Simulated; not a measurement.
# Mg2Ni3P: single-point calculation

System: Mg2Ni3P (R-3m, 6 atoms in the cell).
Method: DFT PBE, scalar-relativistic, plane waves, PAW, no spin polarisation.

The structure derives from a Materials Project entry. Figures and captions count atoms from 1; the log counts them from 0 in places.

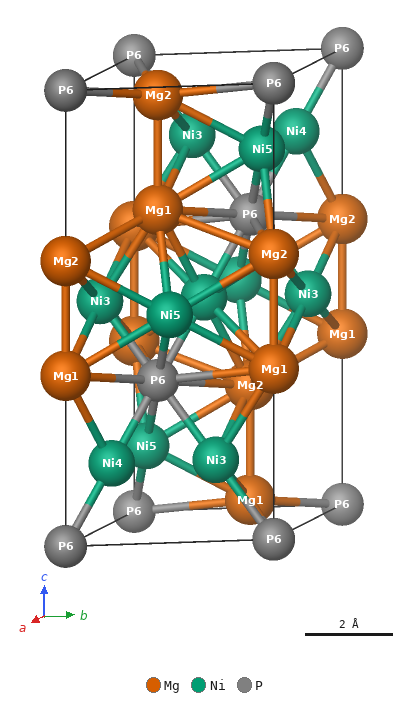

Fig. 1: The input geometry (ball-and-stick view of the cell 3 times as large as that of the calculation, set on its symmetry axes, seen slightly off an axis; atoms are numbered from 1 in the order of the input).

**Input file**
```yaml
crystal:
  lattice:
    - [2.4645027449, 1.4228813232, 3.5882888304]
    - [-2.4645027449, 1.4228813232, 3.5882888304]
    - [0.0, -2.8457626463, 3.5882888304]
  atoms:
    - { symbol: Mg, position: [0.3743035, 0.3743035, 0.3743035] }
    - { symbol: Mg, position: [0.6256965, 0.6256965, 0.6256965] }
    - { symbol: Ni, position: [0.0, 0.0, 0.5] }
    - { symbol: Ni, position: [0.0, 0.5, 0.0] }
    - { symbol: Ni, position: [0.5, 0.0, 0.0] }
    - { symbol: P, position: [0.0, 0.0, 0.0] }
basis:
  ecutwfc: 420
  fft_grid_basis: typed
kpoints:
  mp_grid: { grid: [9, 9, 9] }
hamiltonian:
  xc: pbe
scf:
  occupations: { method: gaussian, width: 0.05 }
output:
  forces: true
  stress: true
  eigenvalues: true
  bader: true
  write_density: true
  volumetric_format: npy
  elf: true
```

Machine: 2 threads of Intel Xeon @ 2.50GHz (Skylake/Cascade Lake), 64 GiB of memory available, shared host.

Launch command:
```bash
dft run input.yaml --threads 2 --pin off --max-ram 4096MiB --backend cpu --events-out ev --progress --plain --runs-dir out
```

**The program's output**
```
Engine: dft, x86_64-unknown-linux-gnu
Pseudopotentials: kind: paw
Pseudopotential: Mg, paw, valence charge 10, recommended cutoff 420 eV (normal), Mg.paw
Pseudopotential: Ni, paw, valence charge 18, recommended cutoff 420 eV (normal), Ni.paw
Pseudopotential: P, paw, valence charge 5, recommended cutoff 420 eV (normal), P.paw
Functional definition: PBE
  parameter kappa = 0.804
  parameter beta = 0.06672455060314922
  exchange = pbe_x(kappa = kappa, mu = beta*pi^2/3)
  correlation = pbe_c(beta = beta)
Crystal: 6 atoms, lattice volume = 75.498 Å³
Basis set: ecut = 420 eV, 1475 PW (Γ), exchange–correlation on 64×64×64 points (8 copies of the dense FFT grid, shifted against one another)
Bands: 48, of which v1, the nominal top of the filled ones, is band 40 counted from 1 (39 counted from 0)
Symmetry: 12 space group operations
Space group: R-3m (ITA 166), of the structure as read, at distance tolerance 4.2e-5 Å
k-points: 85 of 729
Non-local potential: Mg, projectors of the file, l = 0: 3, l = 1: 2, l = 2: 1
Non-local potential: Ni, projectors of the file, l = 0: 3, l = 1: 2, l = 2: 3, l = 3: 1
Non-local potential: P, projectors of the file, l = 0: 2, l = 1: 2, l = 2: 2
PAW form: soft (Blöchl's): semilocal exchange-correlation on the pseudo side does not see the compensation charge
PAW one-centre angular grid: Mg, 110 points (default); XC on 64 Gauss nodes
PAW one-centre angular grid: Ni, 590 points (default); XC on 64 Gauss nodes
PAW one-centre angular grid: P, 110 points (default); XC on 64 Gauss nodes
Initial density: superposition of atomic densities (neutral atoms: chi_scale 0, normalization atom), corrected by the library's trained network
Initial wavefunctions: pseudopotential atomic-orbital guess
Functional: x = pbe(κ = 0.804, μ = 0.2195149727645171), c = pbe(β = 0.06672455060314922)
SCF iter   1: F=—  HF=-22125.340366 eV  |F-HF|=—  |Δ(HF+E_count)|=         —  Δρ=4.77e-3  dr2=1.07e-2  ethr=1.77e-3  ⟨swp⟩=6.5  Hψ=15614  notcnv=0  defer=21
preconditioner: auto → Kerker (q_TF=auto, 2.749 Å⁻¹)  [metal: Δε(μ)=0.021 eV  Ē_g=7.452 eV  σ=0.050 eV  W_gap=0.23  n_scr=20 (ndim 8)  ℏωp=26.7 eV  f_vac=0.000  D(μ)=3.79/eV (n_scr^D=32)]
SCF iter   2: F=—  HF=-22125.338424 eV  |F-HF|=—  |Δ(HF+E_count)|=   1.94e-3  Δρ=2.32e-3  dr2=3.53e-3  ethr=1.36e-5  ⟨swp⟩=2.0  Hψ=7416  notcnv=0  defer=124
SCF iter   3: F=—  HF=-22125.337546 eV  |F-HF|=—  |Δ(HF+E_count)|=   8.78e-4  Δρ=8.58e-4  dr2=4.91e-4  ethr=4.47e-6  ⟨swp⟩=2.0  Hψ=5228  notcnv=0  defer=124
SCF iter   4: F=—  HF=-22125.337456 eV  |F-HF|=—  |Δ(HF+E_count)|=   8.99e-5  Δρ=2.05e-4  dr2=4.71e-5  ethr=6.21e-7  ⟨swp⟩=2.0  Hψ=5100  notcnv=0  defer=124
SCF iter   5: F=—  HF=-22125.337441 eV  |F-HF|=—  |Δ(HF+E_count)|=   1.46e-5  Δρ=5.50e-5  dr2=2.64e-6  ethr=5.96e-8  ⟨swp⟩=2.0  Hψ=5382  notcnv=0  defer=124
SCF iter   6: F=—  HF=-22125.337441 eV  |F-HF|=—  |Δ(HF+E_count)|=   4.20e-7  Δρ=2.05e-5  dr2=4.28e-7  ethr=3.34e-9  ⟨swp⟩=2.3  Hψ=6288  notcnv=0  defer=124
SCF iter   7: F=—  HF=-22125.337441 eV  |F-HF|=—  |Δ(HF+E_count)|=   6.37e-8  Δρ=1.66e-5  dr2=1.92e-7  ethr=1.27e-10  ⟨swp⟩=9.4  Hψ=18442  notcnv=0
SCF iter   8: F=-22125.337441 eV  HF=-22125.337441 eV  |F-HF|=8.92e-9  |Δ(HF+E_count)|=   2.59e-8  Δρ=2.95e-6  dr2=6.73e-9  ethr=1.27e-10  ⟨swp⟩=4.0  Hψ=12814  notcnv=0
SCF 1 converged in 8 iterations: F = -22125.337441 eV  dr2 = 6.73e-9
  greatest PAW one-centre occupation: 1.001 electrons in one spin orbital (limit 2), on the Ni atom at site 2 (counted from 0), in its partial waves of l = 1
```

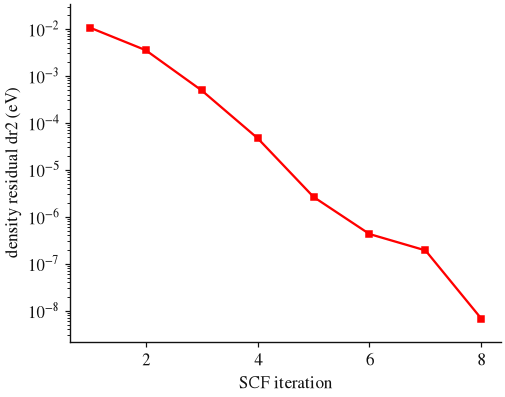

Fig. 2: Convergence of the self-consistent field: density residual dr2 against the SCF iteration. The residual falls at every step.

```
SCF converged after 8 iterations
Free energy (F): -22125.337441 eV
Harris-Foulkes:  -22125.337441 eV  (|F-HF|=8.92e-9)
Internal energy: -22125.332375 eV  (E = F + TS)
E sigma→0 (E₀):  -22125.334908 eV
Entropy (-TS):   -0.005066 eV (-0.844 meV/atom)
Fermi energy:    13.946383 eV
--- Per-component energies (eV) ---
  E_band       = -1601.004982
  E_kinetic    = 1083.899417
  E_local      = -15452.609251  (includes V_loc(G=0)·N_el)
  E_nonlocal   = 2132.227171
  E_hartree    = 6376.471310
  E_xc         = -379.620365
  E_vxc        = -471.422647  (∫ρ·V_xc dr)
  E_paw        = -6046.817952  (= ΣΔE_a)
  E_vpaw       = -1646.051699  (= ΣTr[D̂ρ^β])
  E_aug_tail   = 0.001576  (compensation charges beyond the density's cutoff)
  E_ewald      = -9838.884280
  E_smearing   = -0.005066  (= −TS)
  E_closure    = -0.000000  (closes the sum)
  Σ components = -22125.337441   (vs F -22125.337441, Δ=0.00e0)
--- Forces (eV/Å), atoms counted from 1 ---
  atom   1  Mg    -0.00000000    -0.00000000    -0.00097581
  atom   2  Mg     0.00000000     0.00000000     0.00097581
  atom   3  Ni    -0.00000000     0.00000000    -0.00000000
  atom   4  Ni     0.00000000    -0.00000000    -0.00000000
  atom   5  Ni    -0.00000000     0.00000000     0.00000000
  atom   6  P      0.00000000     0.00000000     0.00000000
  max |Σ_I F_I| component: 2.52e-29 eV/Å
--- Stress (GPa, compression-positive) ---
        4.607968      -0.000000      -0.000000
       -0.000000       4.607968      -0.000000
       -0.000000      -0.000000       4.576166
  P = ⅓ Tr σ = 4.5974 GPa (45.974 kbar)
--- Band table (eV; the first three rows and the last of 85) ---
  k-point 0: bands = ["-89.3783", "-89.3588", "-89.3588", "-61.4655", "-61.4568", "-50.0576", "-49.9709", "-49.9709", "-49.7363", "-49.6904", "-49.6904", "-49.6229", "-49.6229", "-49.5999", "-28.2321", "-28.2321", "-28.2306", "-28.2146", "-28.2146", "-28.1814", "0.9406", "8.0567", "9.7188", "9.8457", "10.0653", "10.0653", "10.5959", "10.5959", "10.7326", "10.7525", "10.7525", "11.7646", "11.7646", "12.6601", "12.6601", "12.6971", "12.8567", "12.8567", "13.7530", "14.6027", "14.6049", "16.2495", "16.2495", "16.7656", "16.7656", "18.9702", "19.6905", "20.0089"]
  k-point 1: bands = ["-89.3778", "-89.3593", "-89.3588", "-61.4653", "-61.4569", "-50.0549", "-49.9728", "-49.9707", "-49.7345", "-49.6902", "-49.6883", "-49.6259", "-49.6236", "-49.6015", "-28.2323", "-28.2321", "-28.2308", "-28.2144", "-28.2144", "-28.1814", "1.0071", "7.9337", "9.4677", "9.6978", "9.8846", "10.0560", "10.6435", "10.6617", "10.7867", "10.8838", "10.9681", "11.7691", "11.9593", "12.6388", "12.6486", "12.6975", "12.7682", "12.8490", "13.6284", "14.3549", "14.7924", "15.8521", "16.1173", "16.8494", "17.3785", "19.0651", "19.6985", "20.2406"]
  k-point 2: bands = ["-89.3763", "-89.3608", "-89.3588", "-61.4650", "-61.4573", "-50.0473", "-49.9781", "-49.9702", "-49.7295", "-49.6894", "-49.6823", "-49.6341", "-49.6264", "-49.6054", "-28.2329", "-28.2323", "-28.2314", "-28.2140", "-28.2138", "-28.1813", "1.1881", "7.4974", "9.0523", "9.5759", "9.6208", "10.1889", "10.6549", "10.8210", "10.8797", "11.0748", "11.3411", "11.7800", "12.1669", "12.4072", "12.5950", "12.6652", "12.6971", "12.8397", "13.3156", "14.0097", "15.2709", "15.5398", "15.8972", "17.1187", "17.9073", "19.5930", "19.8317", "21.5244"]
  k-point 84: bands = ["-89.3778", "-89.3593", "-89.3587", "-61.4617", "-61.4606", "-50.0554", "-49.9726", "-49.9706", "-49.7348", "-49.6904", "-49.6885", "-49.6257", "-49.6235", "-49.6014", "-28.2373", "-28.2373", "-28.2304", "-28.2102", "-28.2095", "-28.1815", "2.2136", "5.9314", "8.0593", "8.2407", "9.5246", "10.0807", "10.9286", "11.0420", "11.0530", "11.4143", "11.7252", "11.8020", "12.4318", "12.4504", "12.5639", "12.6596", "12.6838", "13.0000", "13.0343", "13.8813", "14.8449", "14.9654", "17.3341", "18.4506", "18.5388", "19.3416", "20.7150", "22.7495"]
--- Bader charges: 6 sites ---
  site symbol  charge [e]  shift [e]
     0     Mg      1.5469     0.0000
     1     Mg      1.5469     0.0000
     2     Ni     -0.7304     0.0030
     3     Ni     -0.7305     0.0030
     4     Ni     -0.7304     0.0030
     5      P     -0.9024     0.0088
  estimated error of the sums over rays = 5.8e-4 e
```

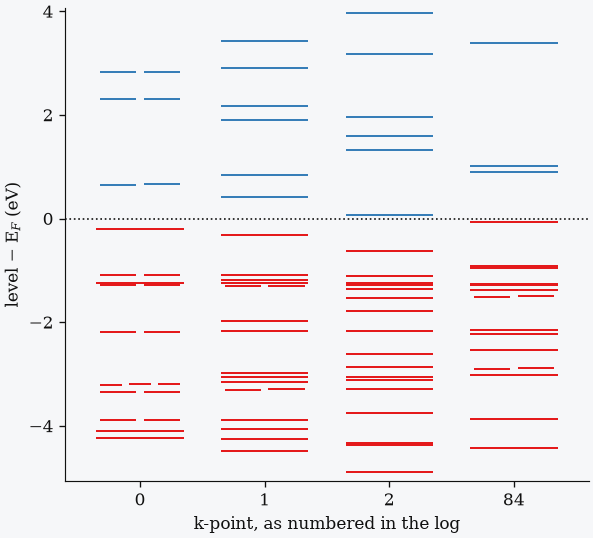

Fig. 3: Kohn–Sham levels near the Fermi level (dotted) at the few k-points that the log prints; levels within 0.02 eV of each other stand side by side. The system is metallic on the full mesh.

**Results in brief**

| quantity | value |
| --- | --- |
| outcome | converged |
| space group (tolerance 0.01 Å) | R-3m (166) |
| electrons treated | 79 |
| free energy | −22125.3374 eV |
| Fermi energy | 13.946 eV |
| gap on the k-point mesh | none (metallic) |
| pressure | 4.60 GPa |
| largest force (length of the vector) | 0.001 eV/Å |
| wall time | 57 s (CPU time 1.9 min) |
| peak memory | 0.58 GiB |

**Notes**

The run has no spin polarisation, so a magnetic state may lie lower.
